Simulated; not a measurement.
# Charge state +3 of V_N (site 2) in Si3N4 (P6_3/m), part 2 of 3

Aim: the structure, spin and electronic states of V_N (site 2) in Si3N4 (P6_3/m) with charge +3. The model is a cell of 126 host atoms with 1 N taken out.

Plane-wave PAW DFT, PBEsol; relaxation and single points of a defect supercell at fixed charge in a uniform background.

So far: The structure; Relaxation, PBEsol.

## Step 2: Relaxation, PBEsol (continued)

Level of this step: plane-wave PAW DFT, PBEsol; relaxation of all atoms of a defect supercell at fixed charge in a uniform background; PAW set soft_1.

Relaxation path:

```
step  energy less that of the first step (eV)  largest force component (eV/Å)
   1                                   0.0000                          3.4373
   2                                  -2.9114                          2.1538
   3                                  -4.7512                          0.1944
   4                                  -4.7646                          0.0643
   5                                  -4.7672                          0.0551
   6                                  -4.7681                          0.0320
   7                                  -4.7685                          0.0209
   8                                  -4.7686                          0.0028
```

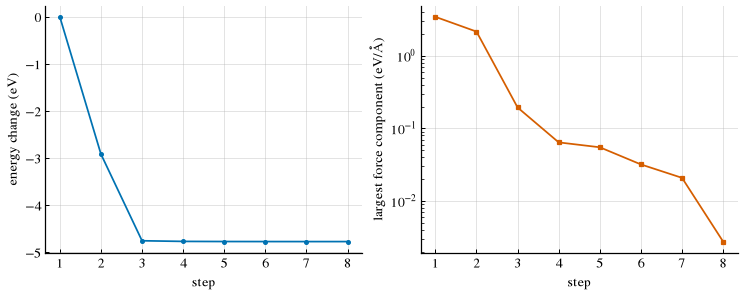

Energy and largest force along the relaxation.

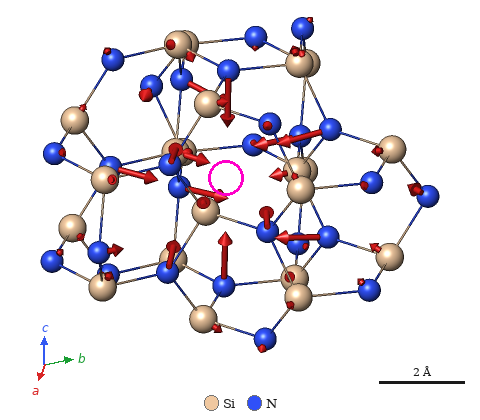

Displacements in the relaxation from the typed sites near the centre, exaggerated, the mean shift taken out; the longest in the cell stands for 0.05 Å. A ring marks the centre wherever it is empty.

The atoms that moved most (Å, from the sites as typed, ahead of the random displacement, the mean shift of all atoms taken out):

| atom | dx | dy | dz | length |
| --- | --- | --- | --- | --- |
| N20 | 0.001 | 0.002 | 0.049 | 0.049 |
| N103 | 0.001 | 0.001 | -0.049 | 0.049 |
| N120 | -0.001 | 0.047 | -0.006 | 0.048 |
| N78 | -0.001 | 0.047 | 0.006 | 0.047 |
| N70 | 0.037 | -0.023 | 0.007 | 0.044 |
| N112 | 0.037 | -0.023 | -0.006 | 0.043 |
| N73 | -0.036 | -0.022 | 0.005 | 0.042 |
| N115 | -0.036 | -0.021 | -0.006 | 0.042 |

The largest force component ends at 0.0028 eV/Å, within the tolerance of 0.02 eV/Å. The energy fell by 4.77 eV, counted from the randomly displaced start.

Neighbours of the ideal centre at the end:

```csv
atom,distance (Å)
Si52,1.712
Si56,1.713
Si44,1.715
N82,2.739
N75,2.744
N66,2.747
N70,2.810
N73,2.811
N78,2.814
N112,2.814
N115,2.814
N120,2.817
N20,2.858
N103,2.865
```

## Step 3: Levels and charges at this geometry

The relaxed structure is kept and the sampling changed to a 2×2×2 shifted mesh. This run also reports how far each state near the gap is spread, and the spin density at the nuclei.

The sampling is now a 2×2×2 shifted mesh.

qp3_M2.point/input.yaml reads:

```yaml
crystal:
  checkpoint: "../qp3_M2.relax.run"
  host: checkpoint
total_charge: 3
basis:
  ecutwfc: 420
  xc_grid: 2
hamiltonian:
  xc: pbesol
  pseudopotentials: { kind: paw, paw: { folder: soft_1 }, xc_functional: pbe }
kpoints:
  mp_grid: { grid: [2, 2, 2], shift: [0.5, 0.5, 0.5] }
magnetization:
  spin_polarized: true
  initial_magnetization: 2
  spin_locking: { lock_magnetization: hard }
scf:
  occupations: { method: fermi_dirac, width: 0.01 }
  max_iter: 100
output:
  forces: true
  eigenvalues: true
  charged_corrections:
    epsilon: [4.29, 4.29, 4.37]
    static_epsilon: [8.29, 8.29, 8.25]
    defect_position: [0.333333, 0.333333, 0.583333]
  eigenstates: { localisation: true }
  populations: true
  efg: {}
checkpoint:
  read: "../qp3_M2.relax.run"
  write: "../qp3_M2.point.run"
  compress: false
  write_wavefunctions: false
  write_every: 100000
```

On the command line:

```console
$ dft run input.yaml --threads 8 --pin off --max-ram 22609MiB --backend cpu --events-out ev --progress --plain --runs-dir out
```

Numbers of over 12 decimals in the logs are rounded to 6 here.

What it wrote:

```text
[...]
crystal.checkpoint: the structure is that of <dir>, a `relax` run, at its step 8: its result, under pbesol at a charge of 3 e; 125 atoms read, 0 with a starting moment; crystal.structure_sha256 for this input is
[...]
Crystal: 125 atoms, lattice volume = 1318.628 Å³
Basis set: ecut = 420 eV, 25805 PW (Γ), exchange–correlation on 180×180×120 points (8 copies of the dense FFT grid, shifted against one another)
Bands: 410, of which v1, the nominal top of the filled ones, is band 284 counted from 1 (283 counted from 0)
Symmetry: 1 space group operations
[...]
k-points: 4 of 8 (time reversal used)
[...]
Stability of the state it starts from, as read at its close in the collinear treatment: not read negative (Ritz values of 1 − χ₀K, real part plus size of imaginary part, from 1.2 to 1.3, by its mixing steps under no symmetry); [...]
Starting moments: Σ|m| = 2 μB on 125 of 125 sites; this step starts from the density that it was given
[...]
iter 1 solved again at ethr=1.65e-6 eV; its pass at ethr=3.10e-3 eV (dr2=9.40e-3 eV) is discarded
[...]
SCF iter  10: F=-60606.484531 eV  HF=-60606.484531 eV  |F-HF|=4.60e-9  |Δ(HF+E_count)|=   1.31e-8  Δρ=4.98e-7 (↑3.03e-7 ↓4.98e-7)  dr2=1.17e-8  dr2_m=4.50e-10  M=2.000 μB ∫|m|=2.161 μB  ethr=5.07e-12  ⟨swp⟩=3.1  Hψ=7137  notcnv=0
SCF 1 converged in 10 iterations: F = -60606.484531 eV  dr2 = 1.17e-8
[...]
SCF converged after 10 iterations
[...]
Magnetization: 2.0000 μB (285.0000 up, 283.0000 down)
Absolute magnetization: 2.1629 μB (∫|ρ↑−ρ↓|, with the PAW one-centre terms)
[...]
Per-site moments (μB) at R_I (Å): [(-0.000425856, 0.716954), (-0.000217466, 0.714937), (-0.000381874, 0.716765), [... 122 left out ...]
Free energy (F): -60606.484531 eV
[...]
Internal energy: -60606.481536 eV  (E = F + TS)
E sigma→0 (E₀):  -60606.483034 eV
Entropy (-TS):   -0.002994 eV (-0.024 meV/atom)
Fermi energy:    7.811304 (↑ 9.281389, ↓ 7.759074) eV
[...]
--- Forces (eV/Å), atoms counted from 1 ---
  atom   1  Si    -0.01097050    -0.04448032     0.00398479
  atom   2  Si    -0.00328320    -0.01651213     0.01419229
  [... 41 atoms left out ...]
  atom  44  Si    -0.00588625    -0.01081655    -0.00628383
  [... 7 atoms left out ...]
  atom  52  Si    -0.00911993    -0.02319724     0.00772098
  [... 3 atoms left out ...]
  atom  56  Si    -0.00189400     0.00000300     0.00195595
  [... 9 atoms left out ...]
  atom  66  N      0.00658042     0.00908695    -0.00558796
  [... 3 atoms left out ...]
  atom  70  N      0.00225065    -0.01790633    -0.00350940
  [... 2 atoms left out ...]
  atom  73  N     -0.00622036     0.00259145    -0.00084553
  [... 1 atom left out ...]
  atom  75  N      0.00224836     0.00483268     0.00330560
  [... 2 atoms left out ...]
  atom  78  N      0.00147774     0.00290909    -0.00021120
  [... 3 atoms left out ...]
  atom  82  N      0.00257413    -0.02075213     0.00002249
  [... 29 atoms left out ...]
  atom 112  N      0.00512164    -0.00622618     0.00109620
  [... 13 atoms left out ...]
  max |Σ_I F_I| component: 1.14e-5 eV/Å
--- PAW observables at the nuclei: V_zz in 10²¹ V/m², potentials from the cell's mean, atoms counted from 1 ---
  [... 86 lines on atoms farther from the defect left out ...]
  atom  44  Si V_zz =    +3.869103   η = 0.1924   by run symmetry: allowed
            electrostatic potential = -1358.908786 V   contact ρ = 12822.542677 e/Å³   contact ρ_s (e/Å³): all electrons -0.009795, valence -0.009608
  [... 14 lines on atoms farther from the defect left out ...]
  atom  52  Si V_zz =    +3.752629   η = 0.1998   by run symmetry: allowed
[...]
atom  56  Si V_zz =    +3.892623   η = 0.2005   by run symmetry: allowed
[...]
atom  66  N  V_zz =    -4.468306   η = 0.2081   by run symmetry: allowed
[...]
atom  70  N  V_zz =    -4.743556   η = 0.2842   by run symmetry: allowed
[...]
atom  73  N  V_zz =    -4.739641   η = 0.2827   by run symmetry: allowed
[...]
atom  75  N  V_zz =    -4.464119   η = 0.2068   by run symmetry: allowed
[...]
atom  78  N  V_zz =    -4.717654   η = 0.2852   by run symmetry: allowed
[...]
atom  82  N  V_zz =    -4.482325   η = 0.2031   by run symmetry: allowed
[...]
atom 112  N  V_zz =    -4.740056   η = 0.2852   by run symmetry: allowed
[...]
F Makov-Payne    = n/a  (the rows are of the electrons' constant alone; dft place-levels tells what screens the charge)
[...]
--- Band table (eV; the first three rows and the last of 8) ---
[...]
[... further k-points left out ...]
--- Löwdin populations: 125 sites ---
  site symbol       q [e]    m [muB]
     0     Si      2.6284    -0.0037
     1     Si      2.6271    -0.0018
  [... 41 atoms left out ...]
    43     Si      2.8624    -0.0004
  [... 7 atoms left out ...]
    51     Si      2.8666    -0.0008
  [... 3 atoms left out ...]
    55     Si      2.8619    -0.0004
  [... 9 atoms left out ...]
    65      N      5.8573     0.0193
  [... 3 atoms left out ...]
    69      N      5.8683     0.0130
  [... 2 atoms left out ...]
    72      N      5.8679     0.0135
  [... 1 atom left out ...]
    74      N      5.8569     0.0204
  [... 2 atoms left out ...]
    77      N      5.8673     0.0154
  [... 3 atoms left out ...]
    81      N      5.8576     0.0186
  [... 29 atoms left out ...]
   111      N      5.8683     0.0130
  [... 13 atoms left out ...]
  spilling = 0.013999 (of n_electrons = 568.000000)
```

Elapsed: 5.1 min, on 8 threads of Arm Neoverse V2, shared host; peak memory 16 GiB.

Reading the cycles: dr2 is the Hartree energy of the density residual (eV), the measure of convergence; HF is the Harris–Foulkes estimate of the energy, which meets the free energy F at convergence.

Under PBEsol at a 2×2×2 shifted mesh the largest force component on this structure is 0.06 eV/Å.

States next to the filling edge at the first k-point, on the run's own zero (eigenstates.tsv). The participation number counts the atoms that a state is spread over, of 125; bands count from 0.

```csv
spin,band,energy (eV),occupation,participation,largest share on,share
down,277,7.490,1.00,22.0,N19,0.09
down,278,7.524,1.00,46.1,N62,0.05
down,279,7.533,1.00,42.8,N63,0.07
down,280,7.578,1.00,58.1,N22,0.04
down,281,7.648,1.00,21.1,N24,0.12
down,282,7.735,0.92,27.1,N62,0.07
down,283,7.783,0.09,74.7,N104,0.02
down,284,7.835,0.00,44.0,N62,0.05
down,285,10.736,0.00,7.6,Si56,0.27
down,286,10.762,0.00,7.6,Si52,0.29
down,287,12.467,0.00,20.5,Si44,0.11
up,279,7.472,1.00,52.9,N103,0.05
up,280,7.505,1.00,59.6,N22,0.03
up,281,7.565,1.00,23.2,N24,0.11
up,282,7.630,1.00,29.9,N105,0.06
up,283,7.710,1.00,77.0,N68,0.02
up,284,7.737,1.00,52.3,N61,0.04
up,285,10.726,0.00,7.6,Si56,0.27
up,286,10.752,0.00,7.6,Si52,0.29
up,287,12.460,0.00,20.5,Si44,0.11
up,288,12.653,0.00,105.0,Si44,0.02
up,289,12.679,0.00,103.2,Si4,0.02
```

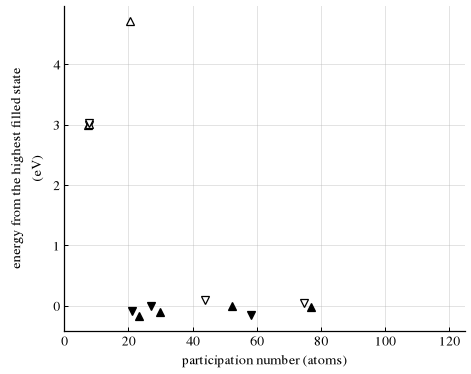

States next to the filling edge at the first k-point: energy against spread. Filled marks are occupied, open marks empty; triangles up and down are the spins.

Valence electrons by atom (Löwdin), nearest atoms first, with the excess over far atoms of the same element, which can also hold differences between inequivalent host sites (the log counts sites from 0):

```
atom  distance from the centre (Å)  electrons  excess
Si52                          1.71      2.867   0.238
Si56                          1.71      2.862   0.233
Si44                          1.72      2.862   0.234
 N82                          2.74      5.858  -0.021
 N75                          2.74      5.857  -0.022
 N66                          2.75      5.857  -0.022
 N70                          2.81      5.868  -0.011
 N73                          2.81      5.868  -0.011
```

The largest moments in the atoms' spheres: N104 0.05, N21 0.05, N61 0.05, N62 0.04, N19 0.04, N102 0.04 μB.

Contact couplings A = (2/3) μ0 ge μB gN μN ρs / (2S h), for each element's most abundant magnetic isotope:

```
atom  isotope  distance from the centre (Å)  contact spin density (e/Å³)  A (MHz)
Si98     29Si                          6.97                      -0.0416      2.7
Si94     29Si                          6.96                      -0.0414      2.7
Si15     29Si                          6.96                      -0.0413      2.7
Si11     29Si                          6.96                      -0.0412      2.7
Si12     29Si                          6.72                      -0.0406      2.7
Si54     29Si                          6.06                      -0.0405      2.7
Si95     29Si                          6.72                      -0.0404      2.7
 Si1     29Si                          6.72                      -0.0403      2.7
Si43     29Si                          6.06                      -0.0402      2.6
Si13     29Si                          6.72                      -0.0402      2.6
```

(Continued in part 3 of 3.)

[Logs are printed without paths, hosts, clocks, repeated set-up lines and the standing remarks that a program may print on its own settings, such as how far it seeks lower states.]

[Hosts, paths, dates, database ids (printed as entryN), source tags and the programs' standing remarks are cut or masked in the printed files.]

[A defect's name tells the site on which it was built; relaxed atoms can leave that site.]

[For some hosts the program warned that the k-mesh of the response run may be too coarse for force constants and the static dielectric constant; such warnings are not shown here.]
